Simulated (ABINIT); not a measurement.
AgBr (Bromargyrite), treated twice.

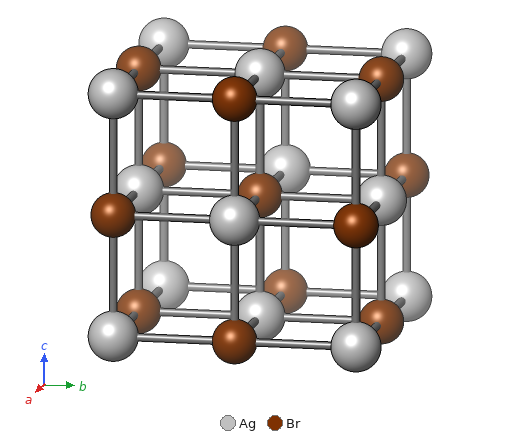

The structure (silver light grey, bromine brown). Some periodic images of atoms are drawn too.

```xyz
2
Lattice="0.0000 2.8872 2.8872 2.8873 0.0000 2.8872 2.8873 2.8873 0.0000" Properties=species:S:1:pos:R:3 pbc="T T T"
Ag    0.0000    0.0000    0.0000
Br    2.8873    2.8873    2.8873
```

The cell and positions come from the Crystallography Open Database and are kept as given unless a step says otherwise.

The first (ABINIT, G0W0 on PBE, norm-conserving files, 6×6×6 mesh, 139 bands, screening to 176.9 eV, Godby-Needs plasmon pole) moved the gap on the mesh from 0.68 eV to 1.65 eV.

Question: What gap does the second give (ABINIT, one-shot COHSEX on PBE, norm-conserving files, 6×6×6 mesh, 139 bands, screening to 176.9 eV, static)?

2.30 eV, that is +0.66 eV from the first. The static limit lacks the factor Z and usually overshoots.

In the one-shot COHSEX run levels were corrected at 2 k points alone, so a gap called «on the mesh» is the least over those, and an edge elsewhere would be missed.

A d shell, filled or nearly so, lies near the gap. One-shot GW converges very slowly in bands there, not always from below, and on a semilocal start the gap tends to come out low; starts rich in exact exchange can overshoot instead.

Wall times in the study that this comes from, which may hold more runs than are used here (ABINIT, PBE, AgBr, 2 atoms, k-mesh 6×6×6, cutoff 37 Ha), all on 8 MPI ranks of Arm Neoverse V2, shared host:

| run | bands | screening cutoff | frequencies | wall time |
| --- | --- | --- | --- | --- |
| SCF | – | – | – | 6.2 s |
| states at fixed density | 330 | – | – | 59 s |
| screening | 139 | 6.5 Ha | plasmon pole | 2 min |
| G0W0 self-energy | 139 | 6.5 Ha | plasmon pole | 15 s |
| one-shot COHSEX self-energy | 139 | 6.5 Ha | – | 3.2 s |

Each time is that of one step. Some steps read the files of earlier runs, which need not all be listed here.

[Paths, hosts, dates, memory and timing lines, banners, echoed tables and standing remarks are left out of the program output.]

[Logs are printed without paths, hosts, clocks, repeated set-up lines and the standing remarks that a program may print on its own settings, such as how far it seeks lower states.]

[Runs of the session that timed out or met a known fault of the program may be left out.]

[Hosts, paths, dates, database ids (printed as entryN), source tags and the programs' standing remarks are cut or masked in the printed files.]

[G0W0 gaps are taken among the corrected bands and points alone; a level outside them can change the order at an edge.]

[Where the unnamed code stands beside ABINIT at settings called matched, ABINIT's density can come from a denser mesh and the files from another edition; pairs whose starting gaps differed by over 0.03 eV were left out, so agreement reads better than it is.]
